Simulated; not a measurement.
# Geometry relaxation of C₄H₁₂GaO (part 1 of 2)

System: C₄H₁₂GaO, multiplicity 2.
Method: UKS PBE0-D4/def2-SVP.

The input holds or restrains some coordinates. Figures and captions count atoms from 1; the log counts them from 0 in places.

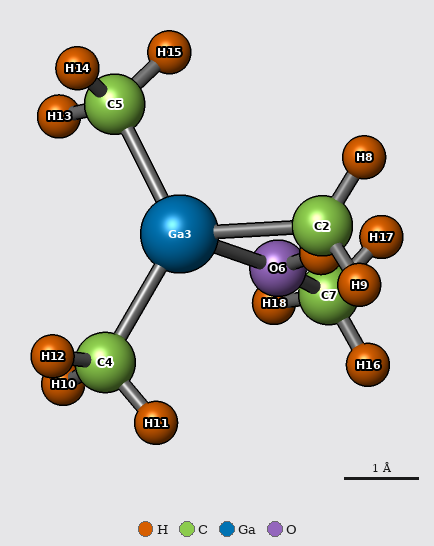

The input geometry (ball-and-stick view, seen at a tilt; atoms are numbered from 1 in the order of the input). Sticks mark near contacts. Bond lengths as drawn: C–Ga 2.04 to 2.06 Å, C–H 1.09 Å, C–O 1.40 Å, Ga–O 2.16 Å and H–O 1.11 Å.

**Input**
```yaml
crystal:
  periodic: [false, false, false]
  atoms:
    - {symbol: H, position_ang: [0.681700, -1.170900, 0.084600]}
    - {symbol: C, position_ang: [-0.373400, -1.720300, 0.961600]}
    - {symbol: Ga, position_ang: [-0.801100, 0.219300, 0.402500]}
    - {symbol: C, position_ang: [-2.068800, 0.462300, -1.172500]}
    - {symbol: C, position_ang: [-0.322800, 1.683800, 1.733300]}
    - {symbol: O, position_ang: [1.083800, -0.318100, -0.508000]}
    - {symbol: C, position_ang: [2.288600, -0.481400, -1.209100]}
    - {symbol: H, position_ang: [0.086700, -1.999300, 1.909800]}
    - {symbol: H, position_ang: [-0.788400, -2.605400, 0.479200]}
    - {symbol: H, position_ang: [-1.714600, 1.263300, -1.827800]}
    - {symbol: H, position_ang: [-2.136400, -0.450800, -1.770300]}
    - {symbol: H, position_ang: [-3.080500, 0.727200, -0.855900]}
    - {symbol: H, position_ang: [-0.117800, 2.626500, 1.217000]}
    - {symbol: H, position_ang: [-1.128400, 1.873800, 2.447600]}
    - {symbol: H, position_ang: [0.570100, 1.415600, 2.305300]}
    - {symbol: H, position_ang: [2.191100, -1.247300, -1.985400]}
    - {symbol: H, position_ang: [3.102900, -0.751900, -0.529200]}
    - {symbol: H, position_ang: [2.527300, 0.473400, -1.682600]}
basis:
  gaussian: {orbitals: def2-SVP}
magnetization: {spin_polarized: true, initial_magnetization: 1}
hamiltonian: {xc: pbe0, dispersion: d4}
relax: {f_tol: 0.04, max_steps: 150, escape_saddle: false, constraints: [{distance: [0, 5]}, {distance: [0, 1]}]}
```

Hardware: 4 CPU threads and a GPU, shared host.

Run as:
```bash
dft run in.yaml --threads 4 --pin off --events-out ev --progress --plain --max-ram 66560MiB --backend cuda --devices 0, --max-vram 37GiB
```

**Output**
```
Functional definition: PBE0
  name "PBE0"
  cite "Adamo & Barone, J. Chem. Phys. 110, 6158 (1999) doi:10.1063/1.478522"
  cite "Perdew, Burke & Ernzerhof, Phys. Rev. Lett. 77, 3865 (1996) doi:10.1103/PhysRevLett.77.3865"
  parent pbe
  parameter a = 0.25
  parameter kappa = 0.804
  parameter beta = 0.06672455060314922
  exchange = (1 - a)*pbe_x(kappa = kappa, mu = beta*pi^2/3) + a*exact_x
  correlation = pbe_c(beta = beta)
1787 factors; integrals over basis functions are off by at most 3.1e-4 eV
mean field evaluation 1: about -58728.1299 eV, gradient 5.3e1 eV
mean field evaluation 2: about -58724.4569 eV, gradient 6.0e1 eV
mean field evaluation 4: about -58740.7910 eV, gradient 2.4e0 eV
mean field evaluation 8: about -58740.8446 eV, gradient 5.1e-2 eV
mean field evaluation 16: about -58740.8446 eV, gradient 4.0e-4 eV
mean field -58740.84462117 eV, -2158.6862238536 hartree, gradient 1.7e-5 eV, S^2 0.755251; 0 other end points of the search recorded, 0 dependent functions left out
the calculation of the forces begins
reference -58740.84465720 eV, -2158.6862251774 hartree; 38, 37 occupied and 124, 125 virtual orbitals, 1787 factors
relax step   1: F+E_penalty+E_count = -58741.15464899 eV  Δ(F+E_penalty+E_count) = +0.000e0 eV  max|allowed force component| = 7.300e-1 eV/Å  Δτ_max = 0.0000 Å  (33 SCF iters, accepted)
  distance H 0 - O 5 held at 1.113610 Å   reaction = +1.0741e0 eV/Å
  distance H 0 - C 1 held at 1.477906 Å   reaction = -6.1329e-1 eV/Å
these checks for a lower state are left out or cut short: starts, cluster_reference, orbital_swaps, neighbouring_geometries, increment
1787 factors; integrals over basis functions are off by at most 3.5e-4 eV
mean field -58740.93306969 eV, -2158.6894742767 hartree, gradient 1.9e-5 eV, S^2 0.755002; 0 other end points of the search recorded, 0 dependent functions left out
[... from here on the field's lines of each further geometry are left out, up to the last ...]
relax step   2: F+E_penalty+E_count = -58741.24661410 eV  Δ(F+E_penalty+E_count) = -9.197e-2 eV  max|allowed force component| = 3.010e-1 eV/Å  Δτ_max = 0.0935 Å  (35 SCF iters, accepted)
relax step   3: F+E_penalty+E_count = -58741.25662672 eV  Δ(F+E_penalty+E_count) = -1.001e-2 eV  max|allowed force component| = 1.310e-1 eV/Å  Δτ_max = 0.0375 Å  (36 SCF iters, accepted)
relax step   4: F+E_penalty+E_count = -58741.26689563 eV  Δ(F+E_penalty+E_count) = -1.027e-2 eV  max|allowed force component| = 9.951e-2 eV/Å  Δτ_max = 0.0988 Å  (35 SCF iters, accepted)
relax step   5: F+E_penalty+E_count = -58741.27514476 eV  Δ(F+E_penalty+E_count) = -8.249e-3 eV  max|allowed force component| = 5.795e-1 eV/Å  Δτ_max = 0.1969 Å  (36 SCF iters, accepted)
relax step   6: F+E_penalty+E_count = -58741.31047249 eV  Δ(F+E_penalty+E_count) = -3.533e-2 eV  max|allowed force component| = 5.145e-1 eV/Å  Δτ_max = 0.1269 Å  (32 SCF iters, accepted)
relax step   7: F+E_penalty+E_count = -58741.35829175 eV  Δ(F+E_penalty+E_count) = -4.782e-2 eV  max|allowed force component| = 2.317e-1 eV/Å  Δτ_max = 0.2000 Å  (34 SCF iters, accepted)
relax step   8: F+E_penalty+E_count = -58741.38695931 eV  Δ(F+E_penalty+E_count) = -2.867e-2 eV  max|allowed force component| = 2.314e-1 eV/Å  Δτ_max = 0.2000 Å  (35 SCF iters, accepted)
relax step   9: F+E_penalty+E_count = -58741.40124056 eV  Δ(F+E_penalty+E_count) = -1.428e-2 eV  max|allowed force component| = 4.101e-1 eV/Å  Δτ_max = 0.1994 Å  (34 SCF iters, accepted)
relax step  10: F+E_penalty+E_count = -58741.41188075 eV  Δ(F+E_penalty+E_count) = -1.064e-2 eV  max|allowed force component| = 2.538e-1 eV/Å  Δτ_max = 0.0983 Å  (35 SCF iters, accepted)
relax step  11: F+E_penalty+E_count = -58741.41672801 eV  Δ(F+E_penalty+E_count) = -4.847e-3 eV  max|allowed force component| = 1.031e-1 eV/Å  Δτ_max = 0.0439 Å  (32 SCF iters, accepted)
relax step  12: F+E_penalty+E_count = -58741.41671014 eV  Δ(F+E_penalty+E_count) = +1.787e-5 eV  max|allowed force component| = 9.402e-2 eV/Å  Δτ_max = 0.0332 Å  (35 SCF iters, rejected (line search))
relax step  13: F+E_penalty+E_count = -58741.41789504 eV  Δ(F+E_penalty+E_count) = -1.167e-3 eV  max|allowed force component| = 4.638e-2 eV/Å  Δτ_max = 0.0160 Å  (33 SCF iters, accepted)
the calculation of the forces begins
reference -58741.08533856 eV, -2158.6950700542 hartree; 38, 37 occupied and 124, 125 virtual orbitals, 1787 factors
relax step  14: F+E_penalty+E_count = -58741.41811675 eV  Δ(F+E_penalty+E_count) = -2.217e-4 eV  max|allowed force component| = 9.252e-3 eV/Å  Δτ_max = 0.0169 Å  (30 SCF iters, accepted)
  distance H 0 - O 5 held at 1.113610 Å   reaction = +7.0779e-1 eV/Å
  distance H 0 - C 1 held at 1.477906 Å   reaction = -8.7102e-1 eV/Å
```

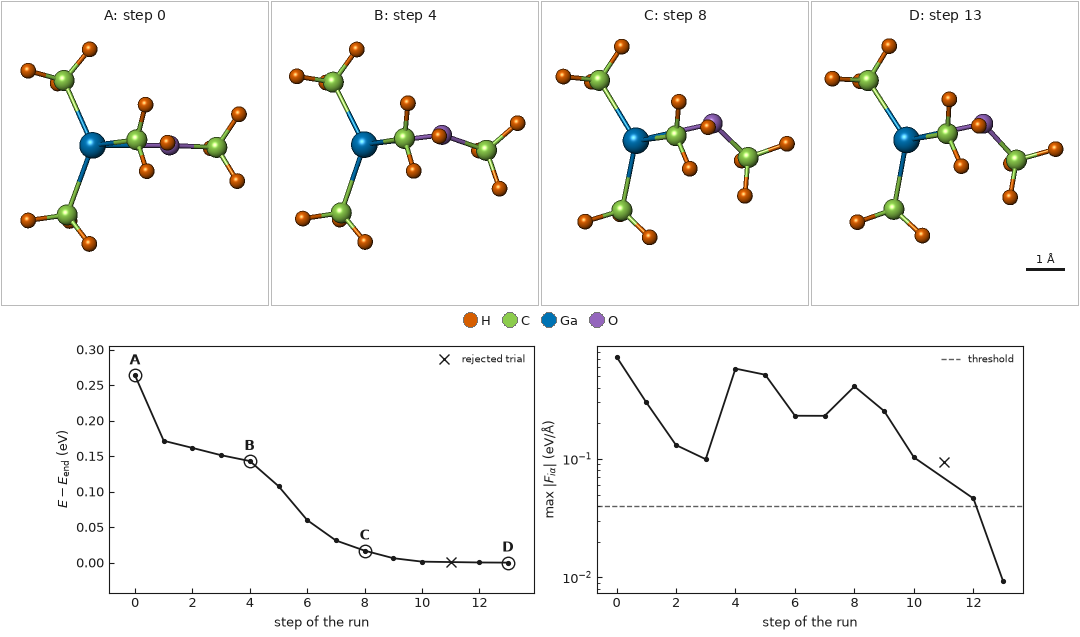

Frames of the restrained relaxation (ball-and-stick view, seen on its broad side) above the curves, on which the letters mark them (the first geometry is step 0 here and step 1 in the log).

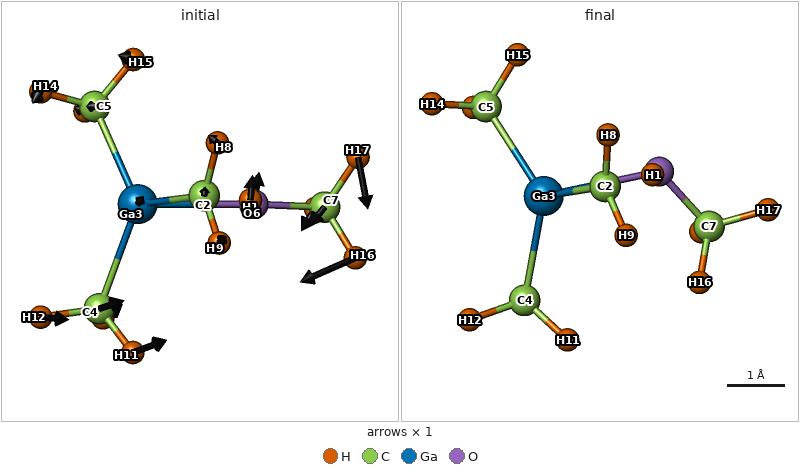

Before (left) and after (right) the restrained relaxation, at one scale (ball-and-stick view, seen on its broad side). The black arrows give the displacements, at true length. Over 13 geometry steps the energy falls by 0.263 eV. Largest force component left free by the constraints: 0.73 eV/Å at the start, 0.0093 eV/Å at the end. The line search rejected the trial step at point 11 (counted from 0) and went back. H16 moves most after the best rigid fit: 1.11 Å. Largest moves by element: H 1.11 Å, O 0.59 Å, C 0.51 Å, Ga 0.20 Å. Among the contacts that change: Ga3–C4 2.036 → 1.973 Å, C2–Ga3 2.063 → 2.040 Å, Ga3–O6 2.161 → 2.176 Å, C2–H8 1.090 → 1.101 Å. Among the angles that change: Ga3–O6–C7 171.1° → 123.3°, H1–O6–C7 119.1° → 112.1°, Ga3–C4–H12 112.4° → 110.2°. (Atoms are counted from 1 in the order of the input.)

```
1787 factors; integrals over basis functions are off by at most 3.7e-4 eV
mean field -58741.08530429 eV, -2158.6950687952 hartree, gradient 1.6e-5 eV, S^2 0.755153; 1 other end points of the search recorded, 0 dependent functions left out
the calculation of the forces begins
reference -58741.08533856 eV, -2158.6950700542 hartree; 38, 37 occupied and 124, 125 virtual orbitals, 1787 factors
Total energy: -58741.41815101 eV, -2158.7073006865 hartree
Atom 0 at     0.933232    -1.048428     0.443366 Å, force     1.036595     0.890140    -0.683299 eV/Å
Atom 1 at    -0.270911    -1.639571     1.063684 Å, force    -0.712271    -0.343281     0.364877 eV/Å
Atom 2 at    -0.617007     0.274256     0.447490 Å, force     0.000722    -0.007779    -0.009070 eV/Å
Atom 3 at    -1.561016     0.432366    -1.278036 Å, force     0.001062    -0.002174    -0.001927 eV/Å
Atom 4 at    -0.495332     1.665300     1.831185 Å, force     0.002238     0.002367     0.002666 eV/Å
Atom 5 at     1.448027    -0.195483    -0.054227 Å, force    -0.324726    -0.545476     0.312533 eV/Å
Atom 6 at     1.872426    -0.518364    -1.354158 Å, force    -0.003818    -0.002997     0.009252 eV/Å
Atom 7 at    -0.011553    -1.917671     2.096631 Å, force     0.000808    -0.001076    -0.000036 eV/Å
Atom 8 at    -0.583824    -2.523594     0.486406 Å, force     0.002541     0.001679     0.001723 eV/Å
Atom 9 at    -1.226156     1.322414    -1.834249 Å, force     0.000164    -0.000444     0.002148 eV/Å
Atom 10 at    -1.413715    -0.450949    -1.917984 Å, force    -0.002140     0.000932    -0.000790 eV/Å
Atom 11 at    -2.644695     0.542455    -1.110346 Å, force     0.001288     0.002270     0.002198 eV/Å
Atom 12 at    -0.297558     2.652559     1.385644 Å, force    -0.001168    -0.000783    -0.000266 eV/Å
Atom 13 at    -1.436389     1.738953     2.399640 Å, force    -0.001545    -0.000896    -0.000512 eV/Å
Atom 14 at     0.312666     1.439153     2.542960 Å, force    -0.000155     0.001757     0.002172 eV/Å
Atom 15 at     1.103019    -1.061386    -1.931917 Å, force     0.003705     0.003761     0.003906 eV/Å
Atom 16 at     2.790661    -1.129226    -1.326747 Å, force    -0.003718     0.001874    -0.002941 eV/Å
Atom 17 at     2.098126     0.417015    -1.889243 Å, force     0.000418     0.000127    -0.002634 eV/Å
Dipole moment:     0.103608    -0.237482    -0.216492 e Å
```

**Trajectory as extended XYZ (Å, eV, eV/Å), 14 frames, from step=1 to step=14**
```
18
Properties=species:S:1:pos:R:3:forces:R:3 step=1 energy=-58741.15465
H     0.6817   -1.1709    0.0846    1.0471   0.9213  -1.0115
C    -0.3734   -1.7203    0.9616   -0.5626   0.2404   0.2458
Ga   -0.8011    0.2193    0.4025   -0.2747   0.6699  -0.1291
C    -2.0688    0.4623   -1.1725    0.5790  -0.2144   0.7300
C    -0.3228    1.6838    1.7333   -0.1787  -0.7147  -0.5787
O     1.0838   -0.3181   -0.5080   -0.2991  -0.8423   0.5633
C     2.2886   -0.4814   -1.2091   -0.5962   0.0893   0.3141
H     0.0867   -1.9993    1.9098    0.1489   0.0349   0.3768
H    -0.7884   -2.6054    0.4792   -0.2365  -0.2320  -0.2474
H    -1.7146    1.2633   -1.8278    0.1646   0.2182  -0.0901
H    -2.1364   -0.4508   -1.7703    0.0270  -0.2424  -0.0944
H    -3.0805    0.7272   -0.8559   -0.2567   0.0744   0.1812
H    -0.1178    2.6265    1.2170    0.0179   0.1705  -0.2025
H    -1.1284    1.8738    2.4476   -0.2698  -0.0145   0.1477
H     0.5701    1.4156    2.3053    0.1957  -0.1285   0.0954
H     2.1911   -1.2473   -1.9854    0.0669  -0.1909  -0.2513
H     3.1029   -0.7519   -0.5292    0.2874  -0.0613   0.1148
H     2.5273    0.4734   -1.6826    0.1397   0.2220  -0.1642
18
Properties=species:S:1:pos:R:3:forces:R:3 step=2 energy=-58741.24661
H     0.7115   -1.1861    0.0801    0.9048   1.0319  -0.9725
C    -0.3757   -1.6828    0.9492   -0.7301  -0.2675   0.5656
Ga   -0.7835    0.2412    0.3826   -0.0693   0.1603  -0.0420
C    -2.0475    0.4552   -1.1355    0.2335  -0.0621   0.2529
C    -0.3383    1.6522    1.7082   -0.0464  -0.2513  -0.2286
O     1.1039   -0.3264   -0.5092   -0.1323  -0.8421   0.4586
C     2.3014   -0.4757   -1.2223   -0.3010   0.0857   0.1446
H     0.0230   -1.9397    1.9434    0.0295   0.0057  -0.0233
H    -0.8640   -2.5555    0.4877    0.0268   0.0032  -0.0238
H    -1.6927    1.2703   -1.7830   -0.0263   0.0458  -0.0621
H    -2.1114   -0.4640   -1.7344   -0.0103  -0.0210  -0.0290
H    -3.0575    0.7154   -0.7866   -0.0441   0.0196   0.0136
H    -0.1293    2.5969    1.1856    0.0109   0.0722   0.0182
H    -1.1729    1.8263    2.4038   -0.0348   0.0111   0.0205
H     0.5483    1.3712    2.2941    0.0202   0.0080   0.0272
H     2.2129   -1.2421   -2.0085    0.0279  -0.0539  -0.0815
H     3.1361   -0.7413   -0.5545    0.0884  -0.0128   0.0217
H     2.5358    0.4848   -1.7006    0.0524   0.0672  -0.0602
18
Properties=species:S:1:pos:R:3:forces:R:3 step=3 energy=-58741.25663
H     0.7078   -1.1860    0.0919    0.9549   0.9911  -0.9751
C    -0.3883   -1.6717    0.9562   -0.6339  -0.3380   0.5148
Ga   -0.7774    0.2502    0.3762    0.0091   0.0069  -0.0198
C    -2.0340    0.4593   -1.1251    0.0406  -0.0050   0.0015
C    -0.3452    1.6463    1.6947    0.0174  -0.0179  -0.0206
O     1.1127   -0.3318   -0.4966   -0.1987  -0.7660   0.4747
C     2.2987   -0.4798   -1.2240   -0.1223   0.0357   0.0469
H     0.0296   -1.9341    1.9421   -0.0218   0.0185  -0.0362
H    -0.8549   -2.5505    0.4812    0.0106   0.0412   0.0193
H    -1.7012    1.2802   -1.7811   -0.0319  -0.0123  -0.0012
H    -2.0988   -0.4599   -1.7261   -0.0194   0.0116  -0.0119
H    -3.0441    0.7101   -0.7641   -0.0039  -0.0019  -0.0128
H    -0.1237    2.6002    1.1900   -0.0053  -0.0016   0.0309
H    -1.1952    1.8170    2.3751    0.0111   0.0111   0.0048
H     0.5283    1.3608    2.3003   -0.0155   0.0220   0.0091
H     2.2049   -1.2444   -2.0156    0.0102   0.0021  -0.0065
H     3.1468   -0.7482   -0.5694    0.0005   0.0031  -0.0138
H     2.5339    0.4823   -1.7056   -0.0017  -0.0004  -0.0043
```

The PBE0-D4/def2-SVP run behind this (18 atoms in its input) took 21 s on one NVIDIA H100 GPU, with 4 threads of AMD EPYC 7R13. The machine and GPU were shared, so the time is rough. The program was a development build.
